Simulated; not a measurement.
# CH₇BO: nudged elastic band

- system: CH₇BO
- method: RKS PBE0-D4/def2-SVP

Figures and captions count atoms from 1; the log counts them from 0 in places.

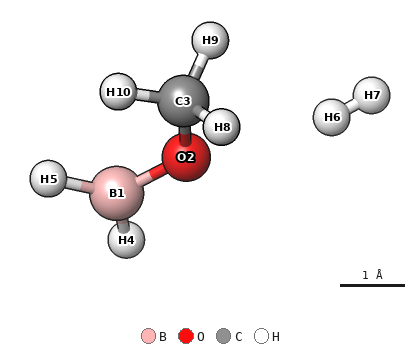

The starting structure (ball-and-stick view, seen at a tilt; atoms are numbered from 1 in the order of the input).

### Results in brief

| quantity | value |
| --- | --- |
| outcome | converged |
| highest image above the start | 1.450 eV |
| highest image above the end | 0.954 eV |
| dipole moment (one image of the band) | 2.16 D |
| hardware | 2 threads of AMD EPYC, 63 GiB of memory available, shared host |
| wall time | 85 s (CPU time 2.7 min) |
| peak memory | 0.39 GiB |

### The input
```yaml
crystal:
  periodic: [false, false, false]
  atoms:
    - {symbol: B, position_ang: [-1.031674, -0.100608, -1.245524]}
    - {symbol: O, position_ang: [-0.031118, 0.078012, -0.373263]}
    - {symbol: C, position_ang: [0.414487, -0.950879, 0.488564]}
    - {symbol: H, position_ang: [-1.329149, 0.836849, -1.926509]}
    - {symbol: H, position_ang: [-1.587227, -1.165480, -1.318655]}
    - {symbol: H, position_ang: [0.840872, 2.225236, 0.858182]}
    - {symbol: H, position_ang: [1.106330, 2.705156, 1.365928]}
    - {symbol: H, position_ang: [1.467769, -1.151073, 0.283541]}
    - {symbol: H, position_ang: [0.316936, -0.611464, 1.521438]}
    - {symbol: H, position_ang: [-0.167327, -1.865649, 0.346197]}
basis:
  gaussian: {orbitals: def2-SVP}
hamiltonian: {xc: pbe0, dispersion: d4}
neb:
  images: 5
  climbing: true
  max_iterations: 40
  initial_path: idpp
  final_atoms:
    - {symbol: B, position_ang: [-0.889993, 0.892881, -0.451724]}
    - {symbol: O, position_ang: [0.467827, -0.029037, -0.540077]}
    - {symbol: C, position_ang: [0.623681, -0.969287, 0.529457]}
    - {symbol: H, position_ang: [-0.754007, 1.646427, -1.384982]}
    - {symbol: H, position_ang: [-1.778579, 0.084865, -0.564727]}
    - {symbol: H, position_ang: [1.221783, 0.569415, -0.569597]}
    - {symbol: H, position_ang: [-0.823675, 1.419047, 0.639601]}
    - {symbol: H, position_ang: [1.548519, -1.527510, 0.383063]}
    - {symbol: H, position_ang: [0.617821, -0.451775, 1.490220]}
    - {symbol: H, position_ang: [-0.233479, -1.634927, 0.468666]}
```

Launch command:
```bash
dft run in.yaml --threads 2 --pin off --events-out ev --progress --plain --max-ram 4352MiB
```

### Output
```
Functional definition: PBE0
  name "PBE0"
  cite "Adamo & Barone, J. Chem. Phys. 110, 6158 (1999) doi:10.1063/1.478522"
  cite "Perdew, Burke & Ernzerhof, Phys. Rev. Lett. 77, 3865 (1996) doi:10.1103/PhysRevLett.77.3865"
  parent pbe
  parameter a = 0.25
  parameter kappa = 0.804
  parameter beta = 0.06672455060314922
  exchange = (1 - a)*pbe_x(kappa = kappa, mu = beta*pi^2/3) + a*exact_x
  correlation = pbe_c(beta = beta)
851 factors; integrals over basis functions are off by at most 3.3e-4 eV
mean field evaluation 1: about -3863.7994 eV, gradient 3.5e1 eV
mean field evaluation 2: about -3861.6880 eV, gradient 5.0e1 eV
mean field evaluation 4: about -3866.5357 eV, gradient 1.8e0 eV
mean field evaluation 8: about -3866.5389 eV, gradient 1.0e-2 eV
mean field -3866.53892583 eV, -142.0926846900 hartree, gradient 5.7e-5 eV, S^2 0.000000; 0 other end points of the search recorded, 0 dependent functions left out
the calculation of the forces begins
reference -3866.53895322 eV, -142.0926856965 hartree; 13, 13 occupied and 64, 64 virtual orbitals, 851 factors
852 factors; integrals over basis functions are off by at most 1.2e-3 eV
mean field evaluation 16: about -3865.9720 eV, gradient 5.8e0 eV
mean field -3866.03295869 eV, -142.0740907406 hartree, gradient 2.3e-5 eV, S^2 0.000000; 0 other end points of the search recorded, 0 dependent functions left out
[... from here on the field's lines of each further geometry are left out, up to the last ...]
WARN: NEB end point (image 0): max|allowed force component| = 3.873e-1 eV/Å (the criterion of neb.relax_end_points is 1.000e-2). That is over neb.f_tol: it is no minimum, so the barrier can be far off. Relax it first
WARN: NEB end point (image 6): max|allowed force component| = 3.789e-1 eV/Å (the criterion of neb.relax_end_points is 1.000e-2). That is over neb.f_tol: it is no minimum, so the barrier can be far off. Relax it first
NEB iter   1: max|band force component| = 4.982e0 eV/Å  barrier→ = 5.7125 eV  barrier← = 5.2163 eV  Δτ_max = 0.2000 Å  (165 SCF iters)
NEB iter   2: max|band force component| = 3.443e0 eV/Å  barrier→ = 4.3891 eV  barrier← = 3.8928 eV  Δτ_max = 0.2000 Å  (138 SCF iters)
NEB iter   3: max|band force component| = 7.755e0 eV/Å  barrier→ = 3.4376 eV  barrier← = 2.9414 eV  Δτ_max = 0.1025 Å  (133 SCF iters)
NEB iter   4: max|band force component| = 2.552e0 eV/Å  barrier→ = 2.9915 eV  barrier← = 2.4952 eV  Δτ_max = 0.2000 Å  (128 SCF iters)
NEB iter   5: max|band force component| = 2.726e0 eV/Å  barrier→ = 2.4857 eV  barrier← = 1.9894 eV  Δτ_max = 0.1004 Å  (123 SCF iters)
NEB iter   6: max|band force component| = 1.901e0 eV/Å  barrier→ = 2.2311 eV  barrier← = 1.7348 eV  Δτ_max = 0.0999 Å  (123 SCF iters)
NEB iter   7: max|band force component| = 1.039e0 eV/Å  barrier→ = 1.9616 eV  barrier← = 1.4653 eV  Δτ_max = 0.1012 Å  (122 SCF iters)
NEB iter   8: max|band force component| = 6.841e-1 eV/Å  barrier→ = 1.7217 eV  barrier← = 1.2255 eV  Δτ_max = 0.1020 Å  (121 SCF iters)
NEB iter   9: max|band force component| = 8.219e-1 eV/Å  barrier→ = 1.5531 eV  barrier← = 1.0568 eV  Δτ_max = 0.0506 Å  (126 SCF iters)
NEB iter  10: max|band force component| = 8.043e-1 eV/Å  barrier→ = 1.4225 eV  barrier← = 0.9262 eV  Δτ_max = 0.0506 Å  (121 SCF iters)
NEB iter  11: max|band force component| = 6.581e-1 eV/Å  barrier→ = 1.2842 eV  barrier← = 0.7879 eV  Δτ_max = 0.0510 Å  (121 SCF iters)
NEB iter  12: max|band force component| = 1.214e0 eV/Å  barrier→ = 1.1487 eV  barrier← = 0.6525 eV  CI = image 4  Δτ_max = 0.0501 Å  (121 SCF iters)
NEB iter  13: max|band force component| = 1.070e0 eV/Å  barrier→ = 1.2715 eV  barrier← = 0.7752 eV  CI = image 4  Δτ_max = 0.1010 Å  (118 SCF iters)
NEB iter  14: max|band force component| = 9.557e-1 eV/Å  barrier→ = 1.4610 eV  barrier← = 0.9647 eV  CI = image 4  Δτ_max = 0.1107 Å  (119 SCF iters)
NEB iter  15: max|band force component| = 1.036e0 eV/Å  barrier→ = 1.5104 eV  barrier← = 1.0141 eV  CI = image 4  Δτ_max = 0.0553 Å  (120 SCF iters)
NEB iter  16: max|band force component| = 5.491e-1 eV/Å  barrier→ = 1.4723 eV  barrier← = 0.9760 eV  CI = image 4  Δτ_max = 0.0669 Å  (114 SCF iters)
NEB iter  17: max|band force component| = 4.580e-1 eV/Å  barrier→ = 1.4605 eV  barrier← = 0.9642 eV  CI = image 4  Δτ_max = 0.0725 Å  (115 SCF iters)
NEB iter  18: max|band force component| = 3.047e-1 eV/Å  barrier→ = 1.4546 eV  barrier← = 0.9583 eV  CI = image 4  Δτ_max = 0.0966 Å  (117 SCF iters)
NEB iter  19: max|band force component| = 1.655e-1 eV/Å  barrier→ = 1.4509 eV  barrier← = 0.9546 eV  CI = image 4  Δτ_max = 0.0817 Å  (114 SCF iters)
NEB iter  20: max|band force component| = 1.050e-1 eV/Å  barrier→ = 1.4501 eV  barrier← = 0.9539 eV  CI = image 4  Δτ_max = 0.0668 Å  (114 SCF iters)
NEB iter  21: max|band force component| = 6.127e-2 eV/Å  barrier→ = 1.4499 eV  barrier← = 0.9536 eV  CI = image 4  Δτ_max = 0.0249 Å  (113 SCF iters)
the calculation of the forces begins
reference -3865.87577728 eV, -142.0683144302 hartree; 13, 13 occupied and 64, 64 virtual orbitals, 853 factors
these checks for a lower state are left out or cut short: stability, starts, cluster_reference, orbital_swaps, neighbouring_geometries, increment
853 factors; integrals over basis functions are off by at most 1.2e-3 eV
mean field -3865.40920520 eV, -142.0511682228 hartree, gradient 1.5e-6 eV, S^2 0.000000; 0 other end points of the search recorded, 0 dependent functions left out
the calculation of the forces begins
reference -3865.40923120 eV, -142.0511691782 hartree; 13, 13 occupied and 64, 64 virtual orbitals, 853 factors
NEB iter  22: max|band force component| = 2.438e-2 eV/Å  barrier→ = 1.4498 eV  barrier← = 0.9535 eV  CI = image 4  CI's point: of a kind that is not told: the force calls were inconclusive, a negative curvature could not be distinguished from the path's own, the only one lies far off the path, or fixed occupations may fill a level only in part  Δτ_max = 0.0000 Å  (1128 SCF iters)
```

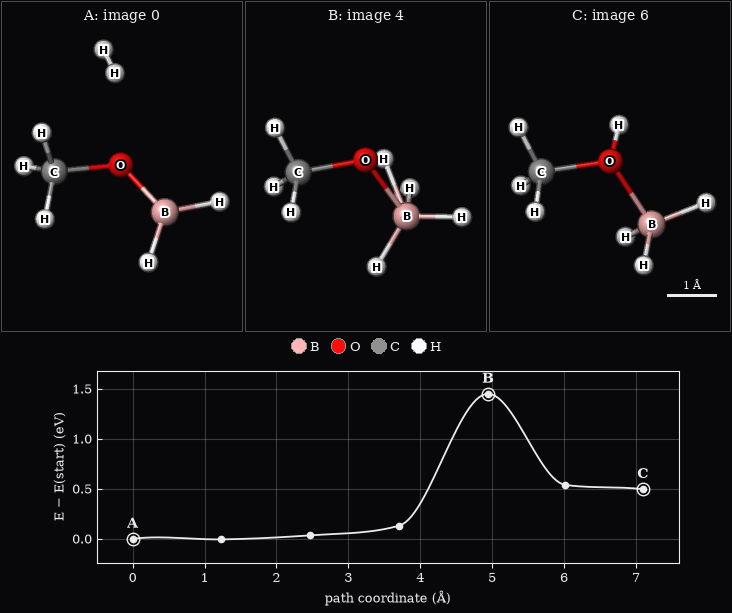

Images of the last band (counted from 0; ball-and-stick, seen at a tilt) above the energy along the path; the line is a cubic interpolation that uses the forces. The highest image is number 4, 1.450 eV above the start and 0.953 eV above the end (the climbing image); the end lies 0.496 eV above the start. The path is 7.10 Å long. The band converged in 22 iterations. The end points carry forces over 0.1 eV/Å, so they aren't fully relaxed minima and the barriers are approximate.

```
Total energy: -3865.17723379 eV, -142.0426434306 hartree
Atom 0 at    -0.861957     0.666764    -0.536346 Å, force     0.018612     0.025863     0.020123 eV/Å
Atom 1 at     0.592035     0.126941    -0.466638 Å, force     0.004184    -0.019256     0.004387 eV/Å
Atom 2 at     0.811964    -0.984746     0.370936 Å, force    -0.001028     0.019410    -0.012570 eV/Å
Atom 3 at    -1.131580     1.128485    -1.618211 Å, force    -0.002825    -0.000884    -0.001884 eV/Å
Atom 4 at    -1.668929    -0.001336     0.069980 Å, force    -0.001918    -0.000846     0.001947 eV/Å
Atom 5 at     0.239994     1.190106     0.139274 Å, force    -0.014681     0.000895    -0.003240 eV/Å
Atom 6 at    -0.611564     1.740451     0.264933 Å, force    -0.001601    -0.016806    -0.012991 eV/Å
Atom 7 at     1.886477    -1.218814     0.366456 Å, force     0.000854    -0.001133     0.002601 eV/Å
Atom 8 at     0.493183    -0.790821     1.410859 Å, force    -0.002060    -0.003214     0.002673 eV/Å
Atom 9 at     0.250276    -1.856929    -0.001345 Å, force     0.000461    -0.004028    -0.001045 eV/Å
Dipole moment:     0.243198    -0.129035     0.355964 e Å
```

### The last band as extended XYZ (Å, eV, eV/Å)
```
10
Properties=species:S:1:pos:R:3:forces:R:3 image=0 energy=-3866.62696
B    -1.0317   -0.1006   -1.2455    0.1751   0.0601   0.1349
O    -0.0311    0.0780   -0.3733    0.0453  -0.1575   0.1312
C     0.4145   -0.9509    0.4886   -0.1519   0.3873  -0.3066
H    -1.3291    0.8368   -1.9265   -0.0788   0.2306  -0.1724
H    -1.5872   -1.1655   -1.3187   -0.1317  -0.2510  -0.0197
H     0.8409    2.2252    0.8582   -0.1930  -0.3568  -0.3685
H     1.1063    2.7052    1.3659    0.1888   0.3413   0.3600
H     1.4678   -1.1511    0.2835    0.2915  -0.0737  -0.0276
H     0.3169   -0.6115    1.5214   -0.0051   0.0691   0.2925
H    -0.1673   -1.8656    0.3462   -0.1404  -0.2494  -0.0237
10
Properties=species:S:1:pos:R:3:forces:R:3 image=1 energy=-3866.63286
B    -0.9435   -0.0183   -1.1899   -0.0041  -0.0018   0.0024
O     0.2299   -0.0409   -0.5433   -0.0010   0.0068  -0.0072
C     0.5495   -0.9890    0.4448    0.0004  -0.0073   0.0086
H    -1.0929    0.8450   -2.0221   -0.0018  -0.0005  -0.0005
H    -1.8010   -0.8387   -0.9280    0.0009  -0.0067  -0.0066
H     0.5627    2.1280    0.7639    0.0018   0.0010   0.0015
H     0.5523    2.6249    1.3410    0.0063   0.0024   0.0023
H     1.4281   -1.5682    0.1224   -0.0011   0.0041  -0.0007
H     0.8052   -0.4647    1.3781   -0.0018   0.0006   0.0013
H    -0.2904   -1.6780    0.6330    0.0004   0.0015  -0.0012
10
Properties=species:S:1:pos:R:3:forces:R:3 image=2 energy=-3866.59243
B    -0.8495    0.1569   -0.9795   -0.0003  -0.0164  -0.0066
O     0.3965   -0.2254   -0.6646   -0.0034   0.0064  -0.0029
C     0.6743   -1.1394    0.3691   -0.0013   0.0104  -0.0073
H    -0.9634    0.9731   -1.8631    0.0012  -0.0078  -0.0075
H    -1.8032   -0.3098   -0.3880   -0.0071  -0.0206  -0.0193
H     0.3533    2.1142    0.5858    0.0008   0.0129   0.0083
H    -0.0927    2.5733    0.9967    0.0067   0.0187   0.0241
H     1.5942   -1.6863    0.1176   -0.0091  -0.0155  -0.0062
H     0.8395   -0.5985    1.3146    0.0225   0.0006   0.0035
H    -0.1490   -1.8579    0.5114   -0.0099   0.0113   0.0138
10
Properties=species:S:1:pos:R:3:forces:R:3 image=3 energy=-3866.49574
B    -0.8158    0.3218   -0.7906   -0.0017  -0.0756  -0.0517
O     0.3966   -0.2576   -0.7196   -0.0360  -0.0979  -0.0439
C     0.7252   -1.1392    0.3282   -0.0046  -0.0172  -0.0292
H    -1.0239    1.0554   -1.7274    0.0121  -0.0194  -0.0276
H    -1.6719    0.0710    0.0355   -0.0048  -0.0107  -0.0112
H     0.2894    1.8767    0.4393    0.0021   0.1562   0.0730
H    -0.3676    2.2173    0.6147    0.0243   0.1055   0.0911
H     1.8124   -1.3019    0.3236   -0.0026   0.0053  -0.0113
H     0.4310   -0.7347    1.3115   -0.0060   0.0103  -0.0242
H     0.2245   -2.1089    0.1847    0.0172  -0.0564   0.0349
10
Properties=species:S:1:pos:R:3:forces:R:3 image=4 energy=-3865.17721
B    -0.8620    0.6668   -0.5363    0.0186   0.0259   0.0201
O     0.5920    0.1269   -0.4666    0.0042  -0.0193   0.0044
C     0.8120   -0.9847    0.3709   -0.0010   0.0194  -0.0126
H    -1.1316    1.1285   -1.6182   -0.0028  -0.0009  -0.0019
H    -1.6689   -0.0013    0.0700   -0.0019  -0.0008   0.0019
H     0.2400    1.1901    0.1393   -0.0147   0.0009  -0.0032
H    -0.6116    1.7405    0.2649   -0.0016  -0.0168  -0.0130
H     1.8865   -1.2188    0.3665    0.0009  -0.0011   0.0026
H     0.4932   -0.7908    1.4109   -0.0021  -0.0032   0.0027
H     0.2503   -1.8569   -0.0013    0.0005  -0.0040  -0.0010
10
Properties=species:S:1:pos:R:3:forces:R:3 image=5 energy=-3866.08810
B    -1.0603    0.7512   -0.4050   -0.0347   0.0180   0.0135
O     0.4975    0.1969   -0.4392   -0.0100   0.0157  -0.0041
C     0.8245   -0.9033    0.4045    0.0005  -0.0018   0.0168
H    -1.2481    1.1592   -1.5362   -0.0041   0.0078   0.0074
H    -1.7144   -0.2263   -0.0878   -0.0048  -0.0234  -0.0267
H     1.0185    0.9726   -0.1986    0.1100  -0.0323  -0.0410
H    -1.0126    1.6257    0.4526   -0.0432  -0.0137   0.0229
H     1.9005   -1.1139    0.3246   -0.0046   0.0080   0.0022
H     0.5421   -0.6997    1.4484   -0.0036   0.0100   0.0051
H     0.2523   -1.7622    0.0366   -0.0056   0.0116   0.0041
10
Properties=species:S:1:pos:R:3:forces:R:3 image=6 energy=-3866.13069
B    -1.0934    0.6450   -0.4264    0.2079  -0.0505  -0.0397
O     0.4632    0.1276   -0.5297   -0.0321  -0.2345   0.1894
C     0.8568   -0.7942    0.4938   -0.0900   0.3516  -0.3789
H    -1.1570    1.4580   -1.3164   -0.0319   0.1868  -0.2042
H    -1.7306   -0.3643   -0.6015   -0.1719  -0.2235  -0.0493
H     1.0284    0.9072   -0.5107    0.0733   0.1276  -0.0222
H    -1.1810    1.1081    0.6917   -0.0307   0.1116   0.2537
H     1.8991   -1.0748    0.3410    0.2818  -0.0982  -0.0317
H     0.7032   -0.3515    1.4794   -0.0379   0.0916   0.2880
H     0.2111   -1.6610    0.3789   -0.1685  -0.2625  -0.0053
```

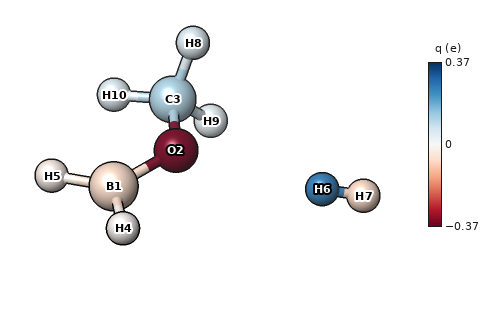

Mulliken charges, as the colour of each atom (ball-and-stick view, seen at a tilt; atoms are numbered from 1 in the order of the input). By element: B −0.06, O −0.35, C +0.12 and H −0.08 to +0.26 e.
